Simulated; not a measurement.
# Quasiparticle gap of InSe (layers cut from the bulk crystal), part 2 of 2

Wanted: the gap of InSe (layers cut from the bulk crystal) with a many-body correction, and the time that it takes.

PBE, then G0W0 on it, plane waves, PAW. Known limits of the many-body steps: finite bands, screening cutoff and k mesh; no spin-orbit coupling in G0W0; d shells not analysed; screening cutoff under 40 eV in some runs.

So far. Step 2 (Relaxation): The program's warnings for this run: band table not solved further. Step 3 (The PBE band structure): Over mesh and path the gap is 1.622 eV, from k = (0.100, 0.100, 0.000) to k = Γ. The least direct gap found is 1.693 eV, at k = Γ. On the 6×6×1 mesh alone the same run gives 1.624 eV, so that mesh misses an edge of PBE: 1.624 − 1.622 = +0.002 eV. The program's warnings for this run: xc potential rough in thin density.

In doubt: masses and optical values from hybrid runs of this build are listed as unsure (in some of the runs), which bears on the screening that GW takes from such a start.

## 4. G0W0 on the 6×6×1 mesh

G0W0 replaces the xc potential by a self-energy built once from the orbitals of the start. Levels are corrected in the window of bands that the input names, at points of the mesh.

This step: G0W0 on PBE, plane waves, PAW.

input.yaml reads:

```yaml
crystal:
  lattice:
    - [4.0283038166, 0.0, 0.0]
    - [-2.0141519083, 3.4886134394, 0.0]
    - [0.0, 0.0, 34.0]
  atoms:
    - { symbol: Se, position: [0.3333333333, 0.6666666667, 0.4208363843] }
    - { symbol: In, position: [0.6666666667, 0.3333333333, 0.4589065086] }
    - { symbol: In, position: [0.6666666667, 0.3333333333, 0.5410934914] }
    - { symbol: Se, position: [0.3333333333, 0.6666666667, 0.5791636157] }
  periodic: [true, true, false]
kpoints:
  mp_grid: { grid: [6, 6, 1] }
hamiltonian:
  xc: pbe
  pseudopotentials: { kind: paw, paw: { folder: "./paw" } }
scf:
  occupations: { method: fixed }
  convergence: { dr2_threshold: 1.0e-10 }
gw:
  n_empty_bands: 776
  ecut_chi: 80.0
  qp_bands: [v2, c2]
  qp_kpoints: band_edges
  screening: { model: contour_deformation }
```

Started as:

```
$ dft run input.yaml --threads 3 --pin off --max-ram 92160MiB --backend cuda --events-out ev --progress --plain --runs-dir out --devices 1 --max-vram 13GiB
```

Numbers of over 12 decimals in the logs are rounded to 6 here.

Output:

```text
GPUs: using 1 of 1 available (devices: 1).
[...]
GPU FFT provider: cuFFT
GPU libraries: cuBLAS 13.8.2, cuFFT 12.4.0, cuSOLVER 12.3.4
Crystal: 4 atoms, lattice volume = 477.809 Å³
Basis set: ecut = 420 eV, 9353 PW (Γ)
Bands: 35, of which v1, the nominal top of the filled ones, is band 29 counted from 1 (28 counted from 0)
Symmetry: 12 space group operations
[...]
k-points: 7 of 36 (time reversal used)
[...]
GPU buffer pool allocated for 174960 grid points (all kernels)
[...]
SCF iter   1: F=—  HF=-22136.543488 eV  |F-HF|=—  |Δ(HF+E_count)|=         —  Δρ=1.45e-2  dr2=1.99e0  ethr=3.10e-3  ⟨swp⟩=6.7  Hψ=1002  notcnv=0  defer=28
[...]
SCF iter  11: F=-22136.077138 eV  HF=-22136.077138 eV  |F-HF|=2.36e-10  |Δ(HF+E_count)|=   1.85e-9  Δρ=1.05e-7  dr2=6.24e-11  ethr=1.00e-12  ⟨swp⟩=18.3  Hψ=1690  notcnv=0
SCF 1 converged in 11 iterations: F = -22136.077138 eV  dr2 = 6.24e-11
[...]
the band table was solved once the SCF had ended and its energy, with any forces and stress, was formed, with the checks that follow a solve (1288 applications of the Hamiltonian). They found nothing against the state; the energy, forces and stress were not computed again (output.eigenvalues in the input reference)
[...]
G₀W₀ screening: q 1/7
[... further progress lines ...]
SCF converged after 11 iterations
Free energy (F): -22136.077138 eV
[...]
Internal energy: -22136.077138 eV  (E = F + TS)
E sigma→0 (E₀):  -22136.077138 eV
Fermi energy:    -5.989989 eV
[...]
--- Band table (eV; the first three rows and the last of 7) ---
  k-point 0: bands = [... 25 lower, -6.4382, -6.3645, -6.3645, -6.0586, -4.3655, -3.1481, -0.9147 (-0.9146°), -0.9147 (-0.9146°), ... 2 higher]
  k-point 1: bands = [... 25 lower, -7.3831, -6.7432, -6.6354, -5.9900, -3.4512, -2.4829, -1.5790 (-1.5790°), -0.7131 (-0.7131°), ... 2 higher]
  k-point 2: bands = [... 25 lower, -7.6800, -7.2545, -7.0966, -6.3293, -3.4731, -3.3496, -1.4472, -1.1609, ... 2 higher]
  k-point 6: bands = [... 25 lower, -8.7164, -7.7046, -7.2468, -7.0580, -3.4144, -2.8805, -1.9435, -0.9340, ... 2 higher]
  ° read free of the cell's end (the report's vacuum.weakly_bound_levels)
--- G₀W₀: contour deformation, 7 samples at zero and on the imaginary axis and 2 off it, 36 q-points, 776 empty bands' worth ---
  eigenvalues of the whole cell's RPA ε∞ on this k-mesh (on a slab, of 1 + 4πα/V) = 1.2069, 2.7273, 2.7273; static W/v taken at q = 0 is 0.544770
  gw.qp_kpoints: band_edges: 6 of 7 stored k-points solved, in 1 pass; an edge of the gap read off the rows below is read off those points alone
    valence top: of the k-points left out ik 5 came nearest to being solved in a further pass, in band 29 (counted from 1, as in the quasiparticle table): it holds the edge there only if its correction is more favourable than any solved in that band by at least 0.709 eV; those differ by 0.074 eV
    conduction bottom: of the k-points left out ik 5 came nearest to being solved in a further pass, in band 30 (counted from 1, as in the quasiparticle table): it holds the edge there only if its correction is more favourable than any solved in that band by at least 0.961 eV; those differ by 0.360 eV
    ik  band        ε_KS         Σx   Σc(E_QP)       V_xc       Z   E_QP_lin       E_QP  E_QP is
     0    28     -6.3645   -17.9251     1.6385   -15.6233  0.7363    -7.0401    -7.0277  root
     0    29     -6.0586   -15.2852     1.2578   -13.3027  0.7417    -6.7978    -6.7832  root
     0    30     -4.3655    -9.9168    -2.8559   -13.2535  0.7723    -3.8805    -3.8847  root
     0    31     -3.1481    -8.1370    -3.4672   -12.1132  0.7773    -2.6341    -2.6392  root
     1    28     -6.6354   -17.7102     1.7203   -15.3027  0.7335    -7.3367    -7.3226  root
     1    29     -5.9900   -15.5605     1.2461   -13.5883  0.7435    -6.7303    -6.7161  root
     1    30     -3.4512   -10.6603    -3.1185   -14.3525  0.7610    -2.8700    -2.8775  root
     1    31     -2.4829    -7.4189    -3.6081   -11.5023  0.7685    -2.0013    -2.0076  root
     2    28     -7.0966   -17.4332     1.8815   -14.8292  0.7275    -7.8364    -7.8191  root
     2    29     -6.3293   -15.5905     1.2705   -13.5786  0.7426    -7.0863    -7.0707  root
     2    30     -3.4731    -7.1594    -3.1979   -10.7138  0.7754    -3.1137    -3.1166  root
     2    31     -3.3496   -10.1769    -3.3387   -14.1064  0.7629    -2.7506    -2.7589  root
     3    28     -7.2988   -17.3289     1.9535   -14.6404  0.7247    -8.0526    -8.0338  root
     3    29     -6.9120   -14.9370     1.3666   -12.7869  0.7395    -7.7152    -7.6955  root
     3    30     -3.6650    -9.8343    -3.2586   -13.6500  0.7684    -3.1011    -3.1078  root
     3    31     -3.6580    -7.8411    -3.0391   -11.2222  0.7715    -3.3135    -3.3160  root
     4    28     -7.3279   -17.0697     1.9003   -14.4376  0.7241    -8.0792    -8.0597  root
     4    29     -6.1156   -15.7926     1.2630   -13.8014  0.7433    -6.8583    -6.8438  root
     4    30     -2.9343   -11.0202    -3.4334   -15.1056  0.7527    -2.2709    -2.2823  root
     4    31     -2.6516    -7.5514    -3.3832   -11.3388  0.7657    -2.2431    -2.2474  root
     6    28     -7.2468   -16.8304     2.1565   -13.9286  0.7078    -8.0163    -7.9921  root
     6    29     -7.0580   -14.8617     1.2744   -12.7882  0.7465    -7.8762    -7.8571  root
     6    30     -3.4144    -6.9349    -3.0815   -10.3081  0.7731    -3.1209    -3.1227  root
     6    31     -2.8805   -10.4005    -3.5382   -14.5839  0.7587    -2.2248    -2.2354  root
```

The job ended after 53 s (1 × NVIDIA H100 80GB HBM3 (shared by 6 runs) with 3 threads of AMD EPYC 7R13 (Zen 3), shared host; peak memory 2.9 GiB; 49 s of CPU time).

Numbers from this step:

```
bands summed                                    : 805
plane waves in the screening matrix             : 727
q-points in the mesh                            : 36
G0W0 gap over the corrected points              : 2.831 eV
k of the valence top                            : 0, 0.1667, 0
k of the conduction bottom                      : 0, 0, 0
starting gap on the mesh                        : 1.625 eV
Z at the valence top                            : 0.7435
Z at the conduction bottom                      : 0.7723
least direct G0W0 gap over the corrected points : 2.899 eV
```

Over 6 of 7 irreducible mesh points the G0W0 gap is 2.831 eV, from k = (0.000, 0.167, 0.000) to k = Γ. The PBE gap of this run on the mesh is 1.625 eV. The two states that bound the G0W0 gap lie that far apart at the start, so the correction of the gap is 2.831 − 1.625 = +1.206 eV.

Labels follow the order of the start: v1 is the top filled band, c1 the lowest empty one; levels that stay degenerate share a row, the window can cut a multiplet, doubted levels are not marked in this list, bands outside the window were not corrected, and the list may be a part of the corrected levels. Levels before and after the correction, in eV, zero at the valence-band top of each column:

|  | conduction bottom | valence top |
| --- | --- | --- |
| Kohn-Sham | 1.62 | 0.00 |
| G0W0 | 2.83 | 0.00 |

|  | level | occupation | energy (eV) |
| --- | --- | --- | --- |
| Kohn-Sham | Γ v2 | 2 | -0.375 |
| Kohn-Sham | Γ v1 | 2 | -0.069 |
| Kohn-Sham | Γ c1 | 0 | 1.625 |
| Kohn-Sham | Γ c2 | 0 | 2.842 |
| Kohn-Sham | (0 0.167 0) v2 | 2 | -0.645 |
| Kohn-Sham | (0 0.167 0) v1 | 2 | 0.000 |
| Kohn-Sham | (0 0.167 0) c1 | 0 | 2.539 |
| Kohn-Sham | (0 0.167 0) c2 | 0 | 3.507 |
| G0W0 | Γ v2 | 2 | -0.312 |
| G0W0 | Γ v1 | 2 | -0.067 |
| G0W0 | Γ c1 | 0 | 2.831 |
| G0W0 | Γ c2 | 0 | 4.077 |
| G0W0 | (0 0.167 0) v2 | 2 | -0.607 |
| G0W0 | (0 0.167 0) v1 | 2 | 0.000 |
| G0W0 | (0 0.167 0) c1 | 0 | 3.839 |
| G0W0 | (0 0.167 0) c2 | 0 | 4.708 |

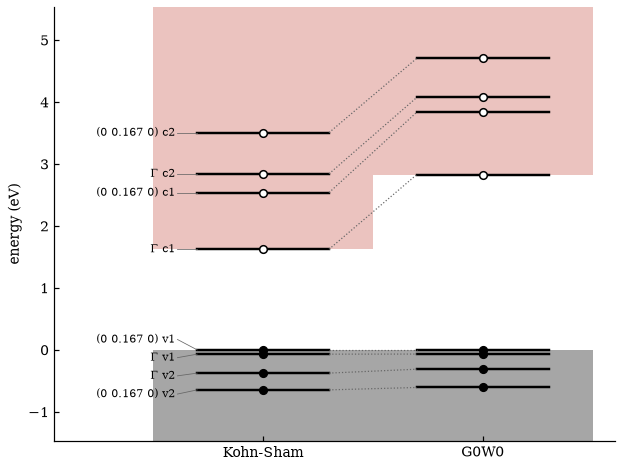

Levels before and after the correction. Shaded: valence and conduction bands. Filled marks are occupied levels, open marks empty ones.

The parts of the quasiparticle energy for the two states that bound the G0W0 gap, in eV on the run's own scale (QP = start + Σx + Σc − Vxc, with Σc at the quasiparticle energy):

| edge | k | band | start | Σx | Σc | Vxc | Z | QP |
| --- | --- | --- | --- | --- | --- | --- | --- | --- |
| valence top | (0.000, 0.167, 0.000) | 29 | −5.990 | −15.560 | 1.246 | −13.588 | 0.744 | −6.716 |
| conduction bottom | Γ | 30 | −4.365 | −9.917 | −2.856 | −13.254 | 0.772 | −3.885 |

## 5. Spin-orbit coupling

This run has two-component orbitals with spin-orbit coupling.

This step: DFT, PBE with spin-orbit coupling, plane waves, PAW.

input.yaml reads:

```yaml
crystal:
  lattice:
    - [4.0283038166, 0.0, 0.0]
    - [-2.0141519083, 3.4886134394, 0.0]
    - [0.0, 0.0, 34.0]
  atoms:
    - { symbol: Se, position: [0.3333333333, 0.6666666667, 0.4208363843] }
    - { symbol: In, position: [0.6666666667, 0.3333333333, 0.4589065086] }
    - { symbol: In, position: [0.6666666667, 0.3333333333, 0.5410934914] }
    - { symbol: Se, position: [0.3333333333, 0.6666666667, 0.5791636157] }
  periodic: [true, true, false]
kpoints:
  mp_grid: { grid: [6, 6, 1] }
  band_path:
    path:
      - [0, 0, 0]
      - [0.5, 0, 0]
      - [0.3333333333333, 0.3333333333333, 0]
      - [0, 0, 0]
    npoints: 10
hamiltonian:
  xc: pbe
  pseudopotentials: { kind: paw_fr, paw: { folder: "./paw" } }
scf:
  occupations: { method: fixed }
  n_extra_bands: 10
magnetization:
  noncollinear: true
  spin_orbit: true
output:
  eigenvalues: true
  forces: true
  stress: true
  write_density: true
  write_potential: true
  elf: true
  volumetric_format: npy
```

Output:

```text
[...]
GPUs: using 1 of 1 available (devices: 1).
[...]
non-collinear run that drives no moment, with spin-orbit: no starting moment large enough to seed its density (crystal.atoms[].spin), no starting occupations that ask for one, no magnetisation constraint and no magnetic field, so the semilocal B_xc is pinned to zero
[...]
GPU FFT provider: cuFFT
GPU libraries: cuBLAS 13.8.2, cuFFT 12.4.0, cuSOLVER 12.3.4
Crystal: 4 atoms, lattice volume = 477.809 Å³
Basis set: ecut = 420 eV, 9353 PW (Γ), exchange–correlation on 54×54×480 points (8 copies of the dense FFT grid, shifted against one another)
Bands: 68, of which v1, the nominal top of the filled ones, is band 58 counted from 1 (57 counted from 0)
Symmetry: 12 space group operations + 12 with time reversal
[...]
k-points: 7 of 36 (time reversal used)
Projection manifold: j_resolved (fully-relativistic pseudo-atomic orbitals)
[...]
GPU buffer pool allocated for 174960 grid points (all kernels)
[...]
SCF iter   1: F=—  HF=-22140.703410 eV  |F-HF|=—  |Δ(HF+E_count)|=         —  Δρ=1.46e-2  dr2=1.98e0  dr2_m=0.00e0 (ungated)  ethr=3.10e-3  |M|=0.00e0 ∫|m|=0.00e0 μB  |m|>n=0.0e0 m-floor=0.0e0 τ_xc=0.0e0  β_m=0.30  ⟨swp⟩=7.0  Hψ=2384  notcnv=0  defer=42
[...]
spin=Noncollinear: Resta preconditioning applied to the charge; magnetization (m_x, m_y, m_z) channels mix plain (no charge-response kernel on spin).
SCF iter   2: F=—  HF=-22140.291301 eV  |F-HF|=—  |Δ(HF+E_count)|=   4.12e-1  Δρ=8.68e-3  dr2=4.14e-1  dr2_m=0.00e0 (ungated)  ethr=3.10e-3  |M|=0.00e0 ∫|m|=0.00e0 μB  |m|>n=0.0e0 m-floor=0.0e0 τ_xc=0.0e0  β_m=0.39  ⟨swp⟩=2.9  Hψ=613  notcnv=0  defer=42
[...]
SCF iter   9: F=-22140.246282 eV  HF=-22140.246282 eV  |F-HF|=5.69e-9  |Δ(HF+E_count)|=   5.93e-8  Δρ=9.57e-7  dr2=5.40e-9  dr2_m=0.00e0 (ungated)  ethr=1.72e-10  |M|=0.00e0 ∫|m|=0.00e0 μB  |m|>n=0.0e0 m-floor=0.0e0 τ_xc=0.0e0  ⟨swp⟩=30.9  Hψ=6106  notcnv=0
SCF 1 converged in 9 iterations: F = -22140.246282 eV  dr2 = 5.40e-9
[...]
SCF converged after 9 iterations
Magnetization: |M| = 0.0000 μB,  M = (+0.0000, +0.0000, +0.0000) μB
Absolute magnetization: 0.0000 μB (∫|m|)
  site 0: m = (+0.0000, +0.0000, +0.0000) μB, |m| = 0.0000 μB  (R = 1.10 Å)
  site 1: m = (+0.0000, +0.0000, +0.0000) μB, |m| = 0.0000 μB  (R = 1.10 Å)
  site 2: m = (+0.0000, +0.0000, +0.0000) μB, |m| = 0.0000 μB  (R = 1.10 Å)
  site 3: m = (+0.0000, +0.0000, +0.0000) μB, |m| = 0.0000 μB  (R = 1.10 Å)
Free energy (F): -22140.246282 eV
[...]
Internal energy: -22140.246282 eV  (E = F + TS)
E sigma→0 (E₀):  -22140.246282 eV
Fermi energy:    -5.963387 eV
[...]
--- Forces (eV/Å), atoms counted from 1 ---
  atom   1  Se     0.00000000    -0.00000000    -0.06979014
  atom   2  In     0.00000000     0.00000000    -0.05511241
  atom   3  In     0.00000000     0.00000000     0.05511241
  atom   4  Se     0.00000000    -0.00000000     0.06979014
  max |Σ_I F_I| component: 3.48e-17 eV/Å
--- 2D stress c σ (N/m, compression-positive) ---
        1.078418      -0.000000       0.000000
        0.000000       1.078418       0.000000
        0.000000       0.000000       0.000000
  P = ½ c Tr σ = 1.0784 N/m
--- Band table (eV; the first three rows and the last of 7) ---
  k-point 0: bands = [... 54 lower, -6.2196, -6.2196, -5.9911, -5.9911, -4.3572, -4.3572, -3.1554, -3.1554, ... 6 higher]
  k-point 1: bands = [... 54 lower, -6.6426, -6.6426, -5.9634, -5.9634, -3.4432, -3.4432, -2.4933, -2.4933, ... 6 higher]
  k-point 2: bands = [... 54 lower, -7.1095, -7.1095, -6.3113, -6.3113, -3.4755, -3.4755, -3.3390, -3.3390, ... 6 higher]
  k-point 6: bands = [... 54 lower, -7.2769, -7.2205, -7.1007, -7.0072, -3.4197, -3.3960, -2.9465, -2.8095, ... 6 higher]
  ° read free of the cell's end (the report's vacuum.weakly_bound_levels)
```

Run time: 23 s. Hardware: 1 × NVIDIA H100 80GB HBM3 (shared by 6 runs) with 3 threads; peak memory 1.9 GiB; 15 s of CPU time.

This step gave:

* filled bands: 58
* gap: 1.599 eV
* valence top at: k = (0.067, 0.067, 0.000)
* conduction bottom at: Γ
* least direct gap: 1.634 eV
* cell height: 34 Å
* thickness between outer atoms: 5.383 Å
* ionisation potential (top face): 5.956 eV
* electron affinity (top face): 4.357 eV

Over mesh and path the gap is 1.599 eV, from k = (0.067, 0.067, 0.000) to k = Γ. The least direct gap found is 1.634 eV, at k = Γ. On the 6×6×1 mesh alone the same run gives 1.606 eV, so that mesh misses an edge of PBE+SOC: 1.606 − 1.599 = +0.007 eV. PBE+SOC against PBE: 1.599 − 1.622 = −0.023 eV. Mesh, set of files and cutoff are the same, but the valence top lies at another k point, so this need not be the shift of one pair of states.

## 6. The runs together

Each gap is the least one over the points named; times are wall times on shared hosts, not benchmarks. A G0W0 time includes the run's own self-consistent start. Rows marked * are further runs, not shown as steps, whose inputs differ from the G0W0 step on the same start in the columns given; solver thresholds can differ too.

| level | mesh | files, cutoff | bands summed, screening | points | gap (eV) | valence top | conduction bottom | least direct gap (eV) | time |
| --- | --- | --- | --- | --- | --- | --- | --- | --- | --- |
| PBE | 6×6×1 | soft_1 PAW, 420 eV | - | mesh and path | 1.622 | (0.100, 0.100, 0.000) | Γ | 1.693 | 25 s |
| PBE+SOC | 6×6×1 | soft_1 PAW, 420 eV | - | mesh and path | 1.599 | (0.067, 0.067, 0.000) | Γ | 1.634 | 23 s |
| G0W0@PBE* | 6×6×1 | soft_1 PAW, 420 eV | 156, 24 eV | 6 of 7 irreducible mesh points | 2.834 | (0.000, 0.167, 0.000) | Γ | 2.939 | 31 s |
| G0W0@PBE* | 6×6×1 | soft_1 PAW, 420 eV | 389, 48 eV | 6 of 7 irreducible mesh points | 2.818 | (0.000, 0.167, 0.000) | Γ | 2.898 | 44 s |
| G0W0@PBE | 6×6×1 | soft_1 PAW, 420 eV | 805, 80 eV | 6 of 7 irreducible mesh points | 2.831 | (0.000, 0.167, 0.000) | Γ | 2.899 | 53 s |
| G0W0@PBE* | 6×6×1 | soft_1 PAW, 420 eV | 1455, 120 eV | 6 of 7 irreducible mesh points | 2.820 | (0.000, 0.167, 0.000) | Γ | 2.882 | 87 s |
| G0W0@PBE* | 9×9×1 | soft_1 PAW, 420 eV | 389, 48 eV | 10 of 12 irreducible mesh points | 2.874 | (0.111, 0.111, 0.000) | Γ | 2.960 | 63 s |
| G0W0@PBE* | 3×3×1 | soft_1 PAW, 420 eV | 389, 48 eV | 2 of 3 irreducible mesh points | 2.290 | Γ | Γ | 2.290 | 28 s |

## 7. Results

```yaml
pbe_gap_over_mesh_and_path: 1.622 eV, from k = (0.100, 0.100, 0.000) to k = Γ
g0w0_pbe_gap_over_6_of_7_irreducible_mesh_points: 2.831 eV, from k = (0.000, 0.167, 0.000) to k = Γ
pbe_soc_gap_over_mesh_and_path: 1.599 eV
gw_settings: 6×6×1 mesh, 776 empty bands, screening to 80 eV
known_limits: finite bands, screening cutoff and k mesh; no spin-orbit coupling in G0W0; d shells not analysed; screening cutoff under 40 eV in some runs
```

What this shows: Over 6 of 7 irreducible mesh points the G0W0 gap is 2.831 eV, from k = (0.000, 0.167, 0.000) to k = Γ. The PBE gap of this run on the mesh is 1.625 eV. The two states that bound the G0W0 gap lie that far apart at the start, so the correction of the gap is 2.831 − 1.625 = +1.206 eV. The valence state moves by −6.716 − (−5.990) = −0.726 eV and the conduction state by −3.885 − (−4.365) = +0.480 eV, on the run's own scale; with 156 bands the edge states move by −0.229 and +0.981 eV, so the split between the edges depends on the bands and cutoff. Over mesh and path, PBE puts the valence top at k = (0.100, 0.100, 0.000), where no G0W0 correction was computed. The G0W0 gap over the whole zone is therefore not known from this run; at its settings it can only be equal to or under the 2.831 eV found, and no correction is carried over from another point. For the start itself the gap is 1.622 eV over mesh and path and 1.625 eV on the mesh of the G0W0 run. From 156 bands and 24 eV to 1455 bands and 120 eV the gap moves by 2.820 − 2.834 = −0.014 eV (rung by rung 2.834, 2.818, 2.831, 2.820 eV); bands and screening cutoff rise together, so their parts are not told apart. The gap turns back along the series (2.834, 2.818, 2.831, 2.820 eV), so no line is drawn and the limit is not known. With the 9×9×1 mesh in place of the 6×6×1 mesh and all else as in the G0W0@PBE row with 389 bands, the gap differs by 2.874 − 2.818 = +0.056 eV, and that of the start by 1.627 − 1.624 = +0.003 eV; an edge lies at another k point, so this need not be the shift of one pair of states. With the 3×3×1 mesh in place of the 6×6×1 mesh and all else as in the G0W0@PBE row with 389 bands, the gap differs by 2.290 − 2.818 = −0.528 eV, and that of the start by 1.686 − 1.624 = +0.062 eV; an edge lies at another k point, so this need not be the shift of one pair of states. G0W0 on other starts in this series, not shown as steps and not all at these settings: 3.308 eV on HSE06 (6×6×1, soft_1 PAW, 389 bands, 48 eV). PBE+SOC against PBE: 1.599 − 1.622 = −0.023 eV. Mesh, set of files and cutoff are the same, but the valence top lies at another k point, so this need not be the shift of one pair of states. What spin-orbit coupling does to the G0W0 levels was not computed, so no sum with the G0W0 gap is formed. For the further run with 389 bands on the 3×3×1 mesh, the program warns: eigensolver not converged. The G0W0 runs are scalar-relativistic. One-shot GW is known to converge slowly in bands for compounds with shallow d shells. The cell holds In; the filling of the d shell and its place against the gap were not analysed here. G0W0 is shown with one set of atomic data (soft_1 PAW), so the error from the files is not known here. A screening cutoff under 40 eV is crude: G0W0@PBE with 156 bands at 24 eV.

[Paths, hosts, dates, memory and timing lines, banners, echoed tables and standing remarks are left out of the program output.]

[Logs are printed without paths, hosts, clocks, repeated set-up lines and the standing remarks that a program may print on its own settings, such as how far it seeks lower states.]

[Runs of the session that timed out or met a known fault of the program may be left out.]

[Cells called generated may have been cut or substituted from an entry of the Crystallography Open Database or the Materials Project.]

[Hosts, paths, dates, database ids (printed as entryN), source tags and the programs' standing remarks are cut or masked in the printed files.]
